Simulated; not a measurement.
**Charge state −2 of V_Zr-V_O in ZrO2 (Pca2_1)**

One charge state (−2) of a complex in ZrO2 (Pca2_1), run in a cell of 96 host atoms with 1 Zr and 1 O taken out.

Program: an electronic-structure code. Level of theory: plane-wave PAW DFT, PBEsol; relaxation and single points of a defect supercell at fixed charge in a uniform background. Results are calculated unless marked as measured.

## 1. Set-up

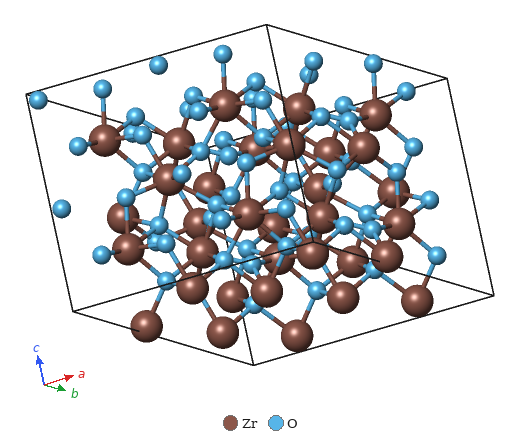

The cell as given, from a free direction (zirconium brown, oxygen blue). Bonds to atoms that aren't drawn are left out. Some periodic images of atoms are drawn too.

The cell holds 94 atoms: 31 Zr and 63 O. Its edges and angles: a = 10.514 Å, b = 11.386 Å, c = 10.141 Å, α = 90.0°, β = 90.0°, γ = 62.5°. It derives from ZrO2 (space group Pca2_1). Nearest the centre at fractional (0.550, 0.451, 0.589): O42 at 2.23 Å, O91 at 2.34 Å, O36 at 2.39 Å, O86 at 2.63 Å, O93 at 2.82 Å, Zr4 at 2.86 Å, O84 at 2.87 Å, Zr77 at 2.89 Å. The cell carries charge −2.

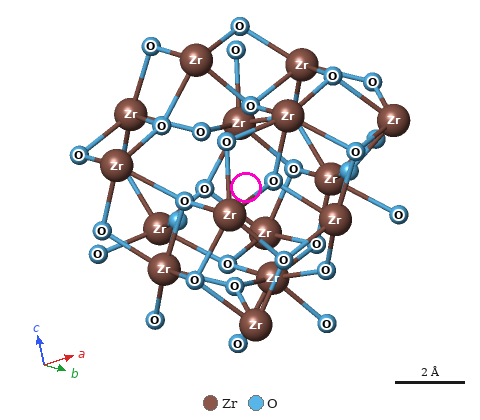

The atoms within 5 Å of the centre. A ring marks the centre wherever it is empty.

Known beforehand: the electronic dielectric constant, (5.41, 5.73, 5.43), and the static one, (22.67, 29.02, 27.41), from a response run on this crystal (DFPT, PBEsol) at that run's own cell.

The cell's shortest repeat is 10.1 Å.

## 2. Geometry, PBEsol

Each atom starts 0.05 Å or so off its site in a random direction. Forces are taken at one point at (¼, ¼, ¼). The cell holds 2 electrons more than the neutral one, with a uniform background that keeps it neutral on the whole.

qm2.relax/input.yaml

```yaml
crystal:
  lattice:
    - [5.25687232, 0.0, 0.0]
    - [5.25687232, 10.1001496, 0.0]
    - [0.0, 0.0, 5.07055471]
  atoms:
    - { symbol: Zr, position: [0.16486166, 0.86641349, 0.74732522] }
    - { symbol: Zr, position: [0.66486166, 0.36641349, 0.74732522] }
    - { symbol: Zr, position: [0.39768863, 0.13358651, 0.74732522] }
    - { symbol: Zr, position: [0.89768863, 0.63358651, 0.74732522] }
    - { symbol: Zr, position: [0.33513834, 0.63358651, 0.24732522] }
    - { symbol: Zr, position: [0.83513834, 0.13358651, 0.24732522] }
    - { symbol: Zr, position: [0.10231137, 0.36641349, 0.24732522] }
    - { symbol: Zr, position: [0.60231137, 0.86641349, 0.24732522] }
    - { symbol: O, position: [0.500915, 0.73094175, 0.50007719] }
    - { symbol: O, position: [1.000915, 0.23094175, 0.50007719] }
    - { symbol: O, position: [0.40211746, 0.96502243, 0.60859858] }
    - { symbol: O, position: [0.90211746, 0.46502243, 0.60859858] }
    - { symbol: O, position: [0.33216231, 0.53497757, 0.60859858] }
    - { symbol: O, position: [0.83216231, 0.03497757, 0.60859858] }
    - { symbol: O, position: [0.4627985, 0.26905825, 0.50007719] }
    - { symbol: O, position: [0.9627985, 0.76905825, 0.50007719] }
    - { symbol: O, position: [0.16783769, 0.96502243, 0.10859858] }
    - { symbol: O, position: [0.66783769, 0.46502243, 0.10859858] }
    - { symbol: O, position: [-0.000915, 0.76905825, 7.719e-05] }
    - { symbol: O, position: [0.499085, 0.26905825, 7.719e-05] }
    - { symbol: O, position: [0.09788254, 0.53497757, 0.10859858] }
    - { symbol: O, position: [0.59788254, 0.03497757, 0.10859858] }
    - { symbol: O, position: [0.0372015, 0.23094175, 7.719e-05] }
    - { symbol: O, position: [0.5372015, 0.73094175, 7.719e-05] }
  supercell: [2, 1, 2]
  defects: [{ vacancy: 78 }, { vacancy: 92 }]
total_charge: -2
basis:
  ecutwfc: 420
  xc_grid: 2
hamiltonian:
  xc: pbesol
  pseudopotentials: { kind: paw, paw: { folder: soft_1 }, xc_functional: pbe }
kpoints:
  mp_grid: { grid: [1, 1, 1], shift: [0.25, 0.25, 0.25] }
scf:
  occupations: { method: fixed }
  max_iter: 60
output:
  forces: true
  charged_corrections:
    epsilon: [5.41, 5.73, 5.43]
    static_epsilon: [22.67, 29.02, 27.41]
    defect_position: [0.550048, 0.450696, 0.588981]
relax:
  f_tol: 0.02
  max_steps: 80
  random_displacement: { amplitude: 0.05, seed: 7930 }
checkpoint:
  write: "../qm2.relax.run"
  compress: false
  write_wavefunctions: true
  write_every: 100000
```

On the command line:

```console
dft run input.yaml --threads 4 --pin off --max-ram 15073MiB --backend cpu --events-out ev --progress --plain --runs-dir out
```

Numbers of over 12 decimals in the logs are rounded to 6 here.

Log:

```text
[... repeated set-up lines and file paths are left out, and long positions are rounded to six places ...]
Engine: dft, aarch64-unknown-linux-gnu
Pseudopotentials: kind: paw
Pseudopotential: Zr, paw, valence charge 12, recommended cutoff 420 eV (normal), soft_1/Zr.paw
Pseudopotential: O, paw, valence charge 6, recommended cutoff 420 eV (normal), soft_1/O.paw
Functional definition: PBEsol
  exchange = pbesol_x
  correlation = pbesol_c
Crystal: 94 atoms, lattice volume = 1076.888 Å³
Basis set: ecut = 420 eV, 21045 PW (Γ), exchange–correlation on 144×160×144 points (8 copies of the dense FFT grid, shifted against one another)
Bands: 470, of which v1, the nominal top of the filled ones, is band 376 counted from 1 (375 counted from 0)
Symmetry: 1 space group operations
k-points: 1
Non-local potential: Zr, projectors of the file, l = 0: 3, l = 1: 2, l = 2: 2, l = 3: 1
Non-local potential: O, projectors of the file, l = 0: 2, l = 1: 2, l = 2: 1
PAW form: soft (Blöchl's): semilocal exchange-correlation on the pseudo side does not see the compensation charge
PAW frozen core: Zr, regenerated for the run's functional, and the local potential with it (the file was generated under x = pbe(κ = 0.804, μ = 0.219515), c = pbe(β = 0.066725))
PAW frozen core: O, regenerated for the run's functional, and the local potential with it (the file was generated under x = pbe(κ = 0.804, μ = 0.219515), c = pbe(β = 0.066725))
PAW one-centre angular grid: Zr, 590 points (default); XC on 64 Gauss nodes
PAW one-centre angular grid: O, 110 points (default); XC on 64 Gauss nodes
Initial density: superposition of atomic densities (chi_scale 0.1, normalization cell, long waves kept (reshape's long-wave potential 0.34 eV rms))
Initial wavefunctions: pseudopotential atomic-orbital guess
Functional: x = pbesol(κ = 0.804, μ = 0.123457), c = pbesol(β = 0.046)
SCF iter   1: F=—  HF=-163456.625666 eV  |F-HF|=—  |Δ(HF+E_count)|=         —  Δρ=5.28e-2  dr2=2.64e1  ethr=3.10e-3  ⟨swp⟩=4.0  Hψ=1431  notcnv=0  defer=92
preconditioner: auto → Resta (q_TF=auto, 2.570 Å⁻¹)  ε∞=4.2  [insulator: Δε(μ)=1.240 eV  Ē_g=16.578 eV  n_scr=320 (ndim 8)  ℏωp=29.7 eV  f_vac=0.005  ε∞_Penn≈4.2]
SCF iter   2: F=—  HF=-163455.160422 eV  |F-HF|=—  |Δ(HF+E_count)|=    1.47e0  Δρ=3.14e-2  dr2=8.77e0  ethr=3.10e-3  ⟨swp⟩=3.0  Hψ=697  notcnv=0  defer=90
SCF iter   3: F=—  HF=-163456.220741 eV  |F-HF|=—  |Δ(HF+E_count)|=    1.06e0  Δρ=5.07e-2  dr2=4.42e1  ethr=1.17e-3  ⟨swp⟩=5.0  Hψ=718  notcnv=0  defer=91  recentre
SCF iter   4: F=—  HF=-163454.965732 eV  |F-HF|=—  |Δ(HF+E_count)|=    1.26e0  Δρ=1.35e-2  dr2=2.66e0  ethr=1.17e-3  ⟨swp⟩=4.0  Hψ=713  notcnv=0  defer=91
SCF iter   5: F=—  HF=-163454.651286 eV  |F-HF|=—  |Δ(HF+E_count)|=   3.14e-1  Δρ=6.83e-3  dr2=9.04e-1  ethr=3.54e-4  ⟨swp⟩=2.0  Hψ=696  notcnv=0  defer=92
SCF iter   6: F=—  HF=-163454.592159 eV  |F-HF|=—  |Δ(HF+E_count)|=   5.91e-2  Δρ=4.53e-3  dr2=4.13e-1  ethr=1.20e-4  ⟨swp⟩=3.0  Hψ=393  notcnv=0  defer=92
SCF iter   7: F=—  HF=-163454.541622 eV  |F-HF|=—  |Δ(HF+E_count)|=   5.05e-2  Δρ=1.99e-3  dr2=6.77e-2  ethr=5.50e-5  ⟨swp⟩=3.0  Hψ=698  notcnv=0  defer=92
SCF iter   8: F=—  HF=-163454.535107 eV  |F-HF|=—  |Δ(HF+E_count)|=   6.51e-3  Δρ=1.10e-3  dr2=2.70e-2  ethr=9.01e-6  ⟨swp⟩=2.0  Hψ=574  notcnv=0  defer=92
SCF iter   9: F=—  HF=-163454.531617 eV  |F-HF|=—  |Δ(HF+E_count)|=   3.49e-3  Δρ=5.41e-4  dr2=6.66e-3  ethr=3.60e-6  ⟨swp⟩=3.0  Hψ=576  notcnv=0  defer=92
SCF iter  10: F=—  HF=-163454.532475 eV  |F-HF|=—  |Δ(HF+E_count)|=   8.58e-4  Δρ=2.33e-4  dr2=8.55e-4  ethr=8.86e-7  ⟨swp⟩=3.0  Hψ=820  notcnv=0  defer=92
SCF iter  11: F=—  HF=-163454.532462 eV  |F-HF|=—  |Δ(HF+E_count)|=   1.26e-5  Δρ=1.19e-4  dr2=1.89e-4  ethr=1.14e-7  ⟨swp⟩=3.0  Hψ=734  notcnv=0  defer=92
SCF iter  12: F=—  HF=-163454.532453 eV  |F-HF|=—  |Δ(HF+E_count)|=   8.71e-6  Δρ=3.28e-5  dr2=1.10e-5  ethr=2.52e-8  ⟨swp⟩=3.0  Hψ=577  notcnv=0  defer=92
SCF iter  13: F=-163454.532459 eV  HF=-163454.532458 eV  |F-HF|=1.31e-6  |Δ(HF+E_count)|=   4.84e-6  Δρ=1.30e-5  dr2=1.90e-6  ethr=1.33e-9  ⟨swp⟩=4.0  Hψ=1417  notcnv=0
SCF 1 converged in 13 iterations: F = -163454.532459 eV  dr2 = 1.90e-6
  greatest PAW one-centre occupation: 0.996 electrons in one spin orbital (limit 2), on the Zr atom at site 26 (counted from 0), in its partial waves of l = 0
relax step   1: F+E_penalty+E_count = -163454.53245938 eV  Δ(F+E_penalty+E_count) = +0.000e0 eV  max|allowed force component| = 3.487e0 eV/Å  Δτ_max = 0.0000 Å  (13 SCF iters, dr2 threshold 1.00e-5 eV, accepted)
[... the SCF cycles and remarks between the steps are left out from here to the last step ...]
relax step   2: F+E_penalty+E_count = -163459.58094397 eV  Δ(F+E_penalty+E_count) = -5.048e0 eV  max|allowed force component| = 1.021e0 eV/Å  Δτ_max = 0.1971 Å  (7 SCF iters, dr2 threshold 1.00e-4 eV, accepted)
relax step   3: F+E_penalty+E_count = -163460.36309540 eV  Δ(F+E_penalty+E_count) = -7.822e-1 eV  max|allowed force component| = 1.902e-1 eV/Å  Δτ_max = 0.2000 Å  (7 SCF iters, dr2 threshold 6.52e-5 eV, accepted)
relax step   4: F+E_penalty+E_count = -163460.42483170 eV  Δ(F+E_penalty+E_count) = -6.174e-2 eV  max|allowed force component| = 1.120e-1 eV/Å  Δτ_max = 0.2000 Å  (7 SCF iters, dr2 threshold 2.26e-6 eV, accepted)
relax step   5: F+E_penalty+E_count = -163460.43246983 eV  Δ(F+E_penalty+E_count) = -7.638e-3 eV  max|allowed force component| = 1.041e-1 eV/Å  Δτ_max = 0.2000 Å  (8 SCF iters, dr2 threshold 7.84e-7 eV, accepted)
relax step   6: F+E_penalty+E_count = -163460.43430177 eV  Δ(F+E_penalty+E_count) = -1.832e-3 eV  max|allowed force component| = 9.052e-2 eV/Å  Δτ_max = 0.0385 Å  (6 SCF iters, dr2 threshold 3.75e-6 eV, accepted)
relax step   7: F+E_penalty+E_count = -163460.43647656 eV  Δ(F+E_penalty+E_count) = -2.175e-3 eV  max|allowed force component| = 9.727e-3 eV/Å  Δτ_max = 0.0246 Å  (4 SCF iters, dr2 threshold 6.20e-6 eV, accepted)
iter 1 solved again at ethr=5.64e-10 eV; its pass at ethr=3.10e-3 eV (dr2=4.24e-6 eV) is discarded
SCF iter   1: F=—  HF=-163460.436685 eV  |F-HF|=—  |Δ(HF+E_count)|=         —  Δρ=2.03e-5  dr2=4.24e-6  ethr=5.64e-10  ⟨swp⟩=1.0  Hψ=1144  notcnv=0  defer=86
SCF iter   2: F=—  HF=-163460.436477 eV  |F-HF|=—  |Δ(HF+E_count)|=   2.08e-4  Δρ=1.14e-5  dr2=1.45e-6  ethr=5.64e-10  ⟨swp⟩=2.0  Hψ=575  notcnv=0  defer=86
SCF iter   3: F=—  HF=-163460.436478 eV  |F-HF|=—  |Δ(HF+E_count)|=   3.84e-7  Δρ=7.16e-6  dr2=5.76e-7  ethr=1.93e-10  ⟨swp⟩=2.0  Hψ=577  notcnv=0  defer=86
SCF iter   4: F=-163460.436478 eV  HF=-163460.436478 eV  |F-HF|=1.10e-8  |Δ(HF+E_count)|=   9.07e-8  Δρ=1.27e-6  dr2=2.00e-8  ethr=1.33e-11  ⟨swp⟩=3.0  Hψ=1782  notcnv=0
SCF 8 converged in 4 iterations: F = -163460.436478 eV  dr2 = 2.00e-8
relax step   8: F+E_penalty+E_count = -163460.43647778 eV  Δ(F+E_penalty+E_count) = -1.220e-6 eV  max|allowed force component| = 9.752e-3 eV/Å  Δτ_max = 0.0000 Å  (4 SCF iters, accepted)
NSCF: frozen V_eff on 1 k-points
the band table was solved once a step of the walk had ended and its energy, with any forces and stress, was formed, with the checks that follow a solve (1932 applications of the Hamiltonian). They found nothing against the state; [...]
SCF converged after 4 iterations
Free energy (F): -163460.436478 eV
Harris-Foulkes:  -163460.436478 eV  (|F-HF|=1.10e-8)
Internal energy: -163460.436478 eV  (E = F + TS)
E sigma→0 (E₀):  -163460.436478 eV
Fermi energy:    10.752736 eV
--- Per-component energies (eV) ---
  E_band       = -2645.851090
  E_kinetic    = 20506.699042
  E_local      = -38779.780208  (includes V_loc(G=0)·N_el)
  E_nonlocal   = 5603.685204
  E_hartree    = 13580.320919
  E_xc         = -9294.935481
  E_vxc        = -11471.126342  (∫ρ·V_xc dr)
  E_paw        = -100077.726870  (= ΣΔE_a)
  E_vpaw       = -5666.018699  (= ΣTr[D̂ρ^β])
  E_aug_tail   = 0.048139  (compensation charges beyond the density's cutoff)
  E_ewald      = -55006.107713
  E_core_change = 7.360489  (= ΣΔE_core)
  E_smearing   = -0.000000  (= −TS)
  E_closure    = 0.000000  (closes the sum)
  E_deformation_potential = -41.209479  (in the stress; not in F)
  Σ components = -163460.436478   (vs F -163460.436478, Δ=0.00e0)
--- Forces (eV/Å), atoms counted from 1 ---
  atom   1  Zr     0.00239203     0.00052085    -0.00264909
  atom   2  Zr     0.00096339    -0.00026583     0.00239663
  [... 1 atom left out ...]
  atom   4  Zr     0.00000726    -0.00156967     0.00235707
  [... 7 atoms left out ...]
  atom  12  O     -0.00195087    -0.00031318     0.00328877
  [... 23 atoms left out ...]
  atom  36  O      0.00796425     0.00975213    -0.00493596
  [... 5 atoms left out ...]
  atom  42  O     -0.00091838    -0.00026100     0.00024000
  [... 34 atoms left out ...]
  atom  77  Zr     0.00423376    -0.00159870     0.00101668
  [... 6 atoms left out ...]
  atom  84  O     -0.00497331     0.00155520     0.00312598
  [... 1 atom left out ...]
  atom  86  O     -0.00104633    -0.00218511     0.00030120
  [... 2 atoms left out ...]
  atom  89  O     -0.00050175     0.00198034     0.00080524
  [... 1 atom left out ...]
  atom  91  O      0.00321009     0.00011722    -0.00219835
  [... 1 atom left out ...]
  atom  93  O      0.00133684    -0.00144231    -0.00409569
  [... 1 atom left out ...]
  max |Σ_I F_I| component: 7.28e-5 eV/Å
--- Charged-cell corrections in eV (Makov–Payne, q = -2.000 e, ε = [22.670, 29.020, 27.410]) ---
  F (periodic)     = -163460.436478  (uncorrected; the corrections below are reported, never added to it)
  E_corr1          = +0.306279  (monopole, q²α_M/2ε̄L, of the cell on which ε is isotropic)
  F Makov-Payne    = -163460.130199  (F + E_corr1; no measured alignment; for a localised charge, not one spread in a band: unchecked)
  no potential alignment in this run, which stands beside a crystal: run the host's input off dft write-host-input, and read the two finished runs by dft place-levels (neither reads a slab, a wire or a sheet, whose cell leaves a vacuum)
--- Band table (eV) ---
  k-point 0: bands = ["-36.9245", "-36.8657", "-36.8610", "-36.8253", [... 462 left out ...] "17.5388", "17.5624", "17.6653", "17.6769"]
--- Relaxed structure (8 steps of the walk, 8 accepted, 0 SCFs on fresh bases) ---
  F+E_penalty+E_count = -163460.43647778 eV   max|allowed force component| = 9.752e-3 eV/Å
  atoms:
    - { symbol: Zr, position: [0.078178, 0.871104, 0.375234] }
    - { symbol: Zr, position: [0.339380, 0.366995, 0.380571] }
    [... 1 atom left out ...]
    - { symbol: Zr, position: [0.440082, 0.641013, 0.357248] }
    [... 7 atoms left out ...]
    - { symbol: O, position: [0.451779, 0.467665, 0.303812] }
    [... 23 atoms left out ...]
    - { symbol: O, position: [0.461339, 0.457593, 0.863042] }
    [... 5 atoms left out ...]
    - { symbol: O, position: [0.330509, 0.471476, 0.545936] }
    [... 34 atoms left out ...]
    - { symbol: Zr, position: [0.682918, 0.636998, 0.636554] }
    [... 6 atoms left out ...]
    - { symbol: O, position: [0.663156, 0.536241, 0.802024] }
    [... 1 atom left out ...]
    - { symbol: O, position: [0.747390, 0.264658, 0.748672] }
    [... 2 atoms left out ...]
    - { symbol: O, position: [0.821900, 0.463907, 0.555220] }
    [... 1 atom left out ...]
    - { symbol: O, position: [0.764930, 0.256451, 0.485906] }
    [... 1 atom left out ...]
    - { symbol: O, position: [0.512312, 0.209845, 0.487960] }
    [... 1 atom left out ...]
```

It took 3.3 min on 4 threads of Arm Neoverse V2, shared host; peak memory 3 GiB.

Relaxation path:

| step | energy less that of the first step (eV) | largest force component (eV/Å) |
| --- | --- | --- |
| 1 | 0.0000 | 3.4870 |
| 2 | -5.0485 | 1.0210 |
| 3 | -5.8306 | 0.1902 |
| 4 | -5.8924 | 0.1120 |
| 5 | -5.9000 | 0.1041 |
| 6 | -5.9018 | 0.0905 |
| 7 | -5.9040 | 0.0097 |
| 8 | -5.9040 | 0.0098 |

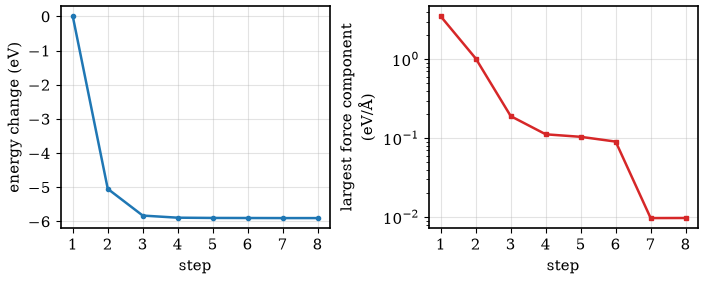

Energy and largest force along the relaxation.

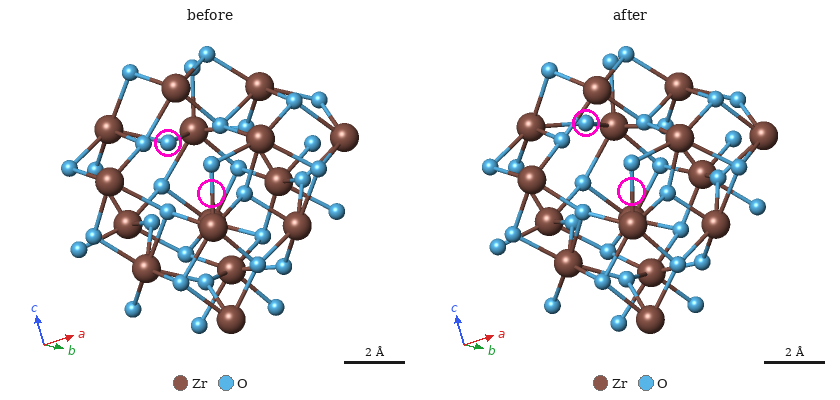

Before and after: the atoms that start within 5 Å of the centre. O36, which moves most, is ringed if it is among them. A ring with no atom in it marks the empty centre.

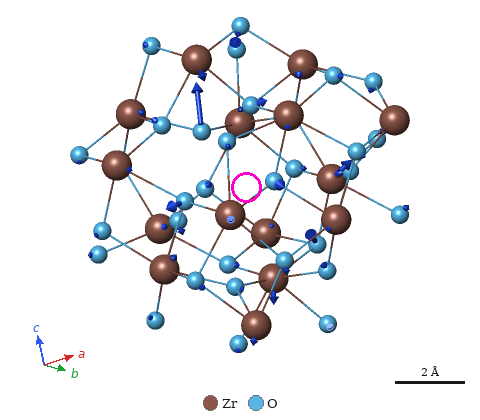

Displacements in the relaxation from the typed sites near the centre, exaggerated, the mean shift taken out; the longest in the cell stands for 0.60 Å. A ring marks the centre wherever it is empty.

The atoms that moved most (Å, from the sites as typed, ahead of the random displacement, the mean shift of all atoms taken out):

| atom | dx | dy | dz | length |
| --- | --- | --- | --- | --- |
| O36 | 0.071 | -0.071 | 0.594 | 0.603 |
| O90 | -0.006 | -0.349 | 0.031 | 0.350 |
| O93 | -0.176 | -0.209 | -0.124 | 0.300 |
| O69 | -0.020 | 0.136 | 0.192 | 0.236 |
| Zr77 | 0.181 | 0.038 | 0.129 | 0.226 |
| O18 | -0.135 | -0.072 | 0.164 | 0.224 |
| O91 | 0.097 | -0.124 | -0.145 | 0.214 |
| Zr4 | -0.052 | 0.079 | -0.168 | 0.192 |

The largest force component ends at 0.0098 eV/Å, within the tolerance of 0.02 eV/Å. The energy fell by 5.90 eV, counted from the randomly displaced start.

The atoms nearest to the centre after the run:

| atom | distance (Å) |
| --- | --- |
| O42 | 2.252 |
| O91 | 2.545 |
| O86 | 2.712 |
| O84 | 2.846 |
| O36 | 2.921 |
| O89 | 2.951 |
| Zr4 | 3.040 |
| O12 | 3.047 |
| Zr77 | 3.069 |

(Part 1 of 2 ends here.)

[Logs are printed without paths, hosts, clocks, repeated set-up lines and the standing remarks that a program may print on its own settings, such as how far it seeks lower states.]

[Hosts, paths, dates, database ids (printed as entryN), source tags and the programs' standing remarks are cut or masked in the printed files.]

[A defect's name tells the site on which it was built; relaxed atoms can leave that site.]

[For some hosts the program warned that the k-mesh of the response run may be too coarse for force constants and the static dielectric constant; such warnings are not shown here.]
